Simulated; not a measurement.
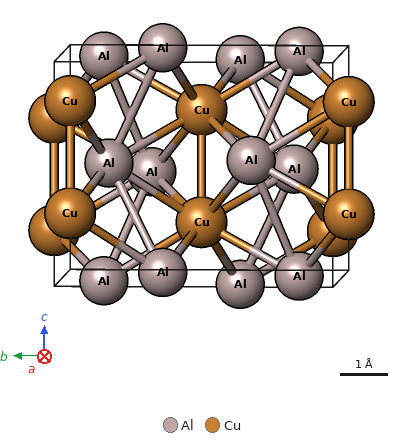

*The structure (ball-and-stick view of the cell 2 times as large as that of the calculation, set on its symmetry axes, seen at an oblique angle).*

**Single-point calculation of Al2Cu**

The run: single-point calculation of Al2Cu (I4/mcm, 6 atoms in the cell). Method and program: DFT, PBE, plane waves, PAW, Ueff = 8 eV on Cu d, no spin polarisation.

The structure derives from a Materials Project entry.

**Output**
```
Warning: scf.convergence.dr2_threshold = 1e-6 eV is looser than this run's default, which is 1e-7 eV or tighter. The error in the forces grows as the threshold's square root, so leave the key out unless less accurate forces are enough
Warning: output.stress: scf.convergence.dr2_threshold = 1e-6 eV is looser than the 6e-10 eV advised for a printed stress (1e-10 eV for each atom of the cell: 6). What an SCF threshold leaves in a stress goes as its square root, and in the free energy as the threshold itself, and one threshold admits the most on a small cell: of the crystals measured, under no hybrid functional and no lock of the moments, on runs that ended without the residual-converged pass, on stresses that held no estimate of that error, the worst erred by over 100 MPa in a component at 1e-7 eV an atom and by under 5 at 1e-10. Set scf.convergence.dr2_threshold to 6e-10 eV or tighter. The threshold is an SCF's pass mark: one that does not reach it within its budget of iterations ends unconverged, or closes short of it on a stop that the run arms, and scf.convergence.dr2_threshold's page says what that costs each kind of run
Al: projections on atomic orbitals take those of the free atom [Ne] 3s2 3p1, of charge +0.00 (hamiltonian.pseudopotentials.projection_atoms); the dataset's partial waves leave at most 3.3e-8 of an orbital's norm unspanned inside its sphere
Cu: projections on atomic orbitals take those of the free atom [Ne] 3s2 3p6 3d10 4s1, of charge +0.00 (hamiltonian.pseudopotentials.projection_atoms); the dataset's partial waves leave at most 2.0e-6 of an orbital's norm unspanned inside its sphere
Engine: dft, x86_64-unknown-linux-gnu
Pseudopotentials: kind: paw
Pseudopotential: Al, paw, valence charge 3, recommended cutoff 420 eV (normal), Al.paw
Pseudopotential: Cu, paw, valence charge 19, recommended cutoff 420 eV (normal), Cu.paw
Functional definition: PBE
  parameter kappa = 0.804
  parameter beta = 0.06672455060314922
  exchange = pbe_x(kappa = kappa, mu = beta*pi^2/3)
  correlation = pbe_c(beta = beta)
Crystal: 6 atoms, lattice volume = 88.573 Å³
Basis set: ecut = 420 eV, 1713 PW (Γ), exchange–correlation on 80×80×80 points (8 copies of the dense FFT grid, shifted against one another)
Bands: 31, of which v1, the nominal top of the filled ones, is band 25 counted from 1 (24 counted from 0)
Symmetry: 16 space group operations
Space group: I4/mcm (ITA 140), of the structure as read, at distance tolerance 4.5e-5 Å
k-points: 102 of 1000
Non-local potential: Al, projectors of the file, l = 0: 2, l = 1: 2, l = 2: 1
Non-local potential: Cu, projectors of the file, l = 0: 3, l = 1: 2, l = 2: 3, l = 3: 1
PAW form: soft (Blöchl's): semilocal exchange-correlation on the pseudo side does not see the compensation charge
PAW one-centre angular grid: Al, 110 points (default); XC on 64 Gauss nodes
PAW one-centre angular grid: Cu, 590 points (default); XC on 64 Gauss nodes
Initial density: superposition of atomic densities (chi_scale 0.1, normalization cell, long waves of neutral atoms under a Hubbard term (reshape's long-wave potential 0.00 eV rms, cloud 2.53 Å wide))
Initial wavefunctions: pseudopotential atomic-orbital guess
Functional: x = pbe(κ = 0.804, μ = 0.2195149727645171), c = pbe(β = 0.06672455060314922)
SCF iter   1: F=—  HF=-15401.683694 eV  |F-HF|=—  |Δ(HF+E_count)|=         —  Δρ=1.44e-1  dr2=1.34e1  ethr=3.10e-3  ⟨swp⟩=7.7  Hψ=15094  notcnv=0
preconditioner: auto → Kerker (q_TF=auto, 2.480 Å⁻¹)  [metal: Δε(μ)=0.014 eV  Ē_g=7.664 eV  σ=0.100 eV  W_gap=0.08  n_scr=16 (ndim 8)  ℏωp=23.0 eV  f_vac=0.000  D(μ)=1.74/eV (n_scr^D=12)]
SCF iter   2: F=—  HF=-15400.872583 eV  |F-HF|=—  |Δ(HF+E_count)|=   8.11e-1  Δρ=7.60e-2  dr2=2.19e0  ethr=3.10e-3  ⟨swp⟩=3.0  Hψ=8981  notcnv=0  defer=130
SCF iter   3: F=—  HF=-15399.556119 eV  |F-HF|=—  |Δ(HF+E_count)|=    1.32e0  Δρ=2.42e-2  dr2=4.98e-1  ethr=3.10e-3  ⟨swp⟩=2.1  Hψ=7021  notcnv=0  defer=135
SCF iter   4: F=—  HF=-15399.412068 eV  |F-HF|=—  |Δ(HF+E_count)|=   1.44e-1  Δρ=8.11e-3  dr2=5.11e-2  ethr=9.96e-4  ⟨swp⟩=2.3  Hψ=4831  notcnv=0  defer=131
SCF iter   5: F=—  HF=-15399.414844 eV  |F-HF|=—  |Δ(HF+E_count)|=   2.78e-3  Δρ=5.66e-3  dr2=2.12e-2  ethr=1.02e-4  ⟨swp⟩=2.0  Hψ=4968  notcnv=0  defer=131
SCF iter   6: F=—  HF=-15399.410616 eV  |F-HF|=—  |Δ(HF+E_count)|=   4.23e-3  Δρ=9.06e-4  dr2=1.03e-3  ethr=4.24e-5  ⟨swp⟩=1.9  Hψ=4709  notcnv=0  defer=129
SCF iter   7: F=—  HF=-15399.410385 eV  |F-HF|=—  |Δ(HF+E_count)|=   2.32e-4  Δρ=1.64e-4  dr2=1.32e-5  ethr=2.06e-6  ⟨swp⟩=2.1  Hψ=4861  notcnv=0  defer=129
SCF iter   8: F=—  HF=-15399.410382 eV  |F-HF|=—  |Δ(HF+E_count)|=   2.53e-6  Δρ=4.07e-5  dr2=1.11e-6  ethr=2.63e-8  ⟨swp⟩=2.1  Hψ=4944  notcnv=0  defer=129
SCF iter   9: F=-15399.410382 eV  HF=-15399.410382 eV  |F-HF|=1.08e-7  |Δ(HF+E_count)|=   1.32e-7  Δρ=1.29e-5  dr2=1.22e-7  ethr=2.00e-9  ⟨swp⟩=8.9  Hψ=12971  notcnv=0
SCF 1 converged in 9 iterations: F = -15399.410382 eV  dr2 = 1.22e-7
  greatest PAW one-centre occupation: 1.000 electrons in one spin orbital (limit 2), on the Cu atom at site 5 (counted from 0), in its partial waves of l = 0
SCF converged after 9 iterations
Free energy (F): -15399.410382 eV
Harris-Foulkes:  -15399.410382 eV  (|F-HF|=1.08e-7)
Internal energy: -15399.402159 eV  (E = F + TS)
E sigma→0 (E₀):  -15399.406270 eV
Entropy (-TS):   -0.008223 eV (-1.371 meV/atom)
Fermi energy:    10.330787 eV
--- Per-component energies (eV) ---
  E_band       = -959.369088
  E_kinetic    = 695.531849
  E_local      = -12469.046620  (includes V_loc(G=0)·N_el)
  E_nonlocal   = 828.585127
  E_hartree    = 5670.081071
  E_xc         = -339.391282
  E_vxc        = -348.876332  (∫ρ·V_xc dr)
  E_hubbard    = 1.532196  (on-site DFT+U / exact-exchange correction)
  E_vhub       = -75.373425  (the Hubbard potential's part of the band-sum identity)
  E_paw        = -5201.528460  (= ΣΔE_a)
  E_vpaw       = -930.404906  (= ΣTr[D̂ρ^β])
  E_aug_tail   = 0.000554  (compensation charges beyond the density's cutoff)
  E_ewald      = -4585.166594
  E_smearing   = -0.008223  (= −TS)
  E_closure    = 0.000000  (closes the sum)
  Σ components = -15399.410382   (vs F -15399.410382, Δ=0.00e0)
--- Forces (eV/Å), atoms counted from 1 ---
  atom   1  Al    -0.03588273     0.03588273     0.00000000
  atom   2  Al    -0.03588273    -0.03588273     0.00000000
  atom   3  Al     0.03588273     0.03588273     0.00000000
  atom   4  Al     0.03588273    -0.03588273     0.00000000
  atom   5  Cu     0.00000000     0.00000000     0.00000000
  atom   6  Cu     0.00000000     0.00000000     0.00000000
  max |Σ_I F_I| component: 2.69e-17 eV/Å
--- Stress (GPa, compression-positive) ---
        2.619686       0.000000       0.000000
        0.000000       2.619686      -0.000000
        0.000000       0.000000       2.376248
  P = ⅓ Tr σ = 2.5385 GPa (25.385 kbar)
--- Band table (eV; the first three rows and the last of 102) ---
  k-point 0: bands = ["-101.9127", "-101.9043", "-59.3180", "-59.3180", "-59.3180", "-59.3086", "-59.3086", "-59.2169", "-0.3358", "2.7187", "2.7187", "2.7339", "2.9126", "3.5910", "3.8109", "4.0297", "4.4719", "4.5894", "4.5894", "7.5493", "7.5493", "8.4017", "9.2374", "9.2374", "9.2452", "9.2452", "9.9518", "10.3271", "11.7815", "11.7815", "12.2231"]
  k-point 1: bands = ["-101.9127", "-101.9043", "-59.3180", "-59.3180", "-59.3180", "-59.3086", "-59.3086", "-59.2169", "-0.2531", "2.7052", "2.7354", "2.7418", "2.9146", "3.5672", "3.8200", "4.0132", "4.4459", "4.5888", "4.5894", "6.6055", "7.6493", "8.7682", "8.8762", "9.0151", "9.2478", "9.6054", "10.2041", "10.8266", "12.0436", "12.1247", "12.4077"]
  k-point 2: bands = ["-101.9128", "-101.9041", "-59.3180", "-59.3180", "-59.3180", "-59.3086", "-59.3086", "-59.2169", "-0.0070", "2.6753", "2.7262", "2.8046", "2.9059", "3.5071", "3.8444", "3.9632", "4.3894", "4.5874", "4.5894", "5.4143", "7.9310", "8.3582", "8.5567", "8.8943", "9.2700", "9.4932", "11.5499", "11.7610", "12.6895", "12.8717", "12.9431"]
  k-point 101: bands = ["-101.9126", "-101.9033", "-59.3180", "-59.3180", "-59.3180", "-59.3086", "-59.3086", "-59.2169", "2.3859", "2.5396", "2.9356", "2.9356", "3.6359", "3.6359", "3.6751", "3.7453", "3.7580", "3.9551", "4.4195", "4.5829", "4.5829", "5.4150", "5.8634", "7.3811", "13.0475", "13.4410", "13.4410", "13.7353", "14.4400", "15.1725", "15.1725"]
Occupation matrices written to [file]
```

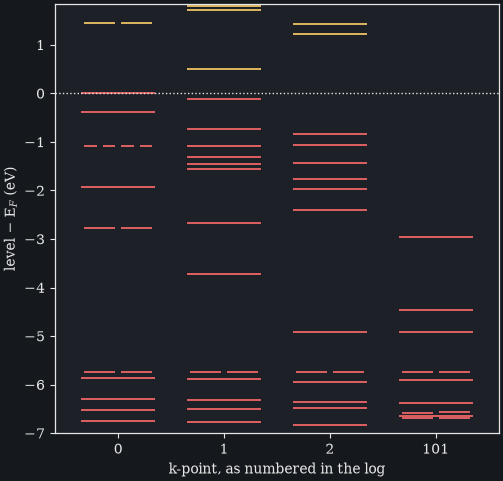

*Kohn–Sham levels near the Fermi level (dotted) at the few k-points that the log prints; levels within 0.02 eV of each other stand side by side.*

The system is metallic on the full mesh.

This output came from the following input.

**Input**
```yaml
crystal:
  lattice:
    - [-3.0164730382, 3.0164730382, 2.4335604105]
    - [3.0164730382, -3.0164730382, 2.4335604105]
    - [3.0164730382, 3.0164730382, -2.4335604105]
  atoms:
    - { symbol: Al, position: [0.8413053791, 0.6586946209, 0.5] }
    - { symbol: Al, position: [0.6586946209, 0.1586946209, 0.8173892418] }
    - { symbol: Al, position: [0.3413053791, 0.8413053791, 0.1826107582] }
    - { symbol: Al, position: [0.1586946209, 0.3413053791, 0.5] }
    - { symbol: Cu, position: [0.25, 0.25, 0.0] }
    - { symbol: Cu, position: [0.75, 0.75, 0.0] }
kpoints:
  mp_grid: { grid: [10, 10, 10] }
hamiltonian:
  xc: pbe
  hubbard: { sites: [{ species: Cu, l: d, u_eff: 8.0 }], double_counting: fll }
scf:
  occupations: { method: gaussian, width: 0.1 }
  convergence: { dr2_threshold: 1.0e-06 }
output:
  forces: true
  eigenvalues: true
  stress: true
accuracy: high
```

Launch command:
```bash
dft run input.yaml --threads 1 --pin off --max-ram 2560MiB --backend cpu --events-out ev --progress --plain --runs-dir out
```

**Summary**

- outcome: converged
- space group (tolerance 0.01 Å): I4/mcm (140)
- electrons treated: 50
- free energy: −15399.4104 eV
- Fermi energy: 10.331 eV
- gap on the k-point mesh: none (metallic)
- pressure: 2.54 GPa
- largest force (length of the vector): 0.051 eV/Å
- hardware: 1 thread of Intel Xeon (Granite Rapids), 128 GiB of memory available, shared host
- wall time: 11 s
- peak memory: 0.78 GiB

**Notes**

Settings chosen away from the usual ones: scf.convergence.dr2_threshold set to 1e-06; accuracy set to high; hamiltonian.hubbard set to {"sites": [{"species": "Cu", "l": "d", "u_eff": 8.0}], "double_counting": "fll"}; basis.ecutwfc removed. Warnings of the run: the SCF threshold is loose for the printed forces; the SCF threshold is looser than advised for the printed stress.
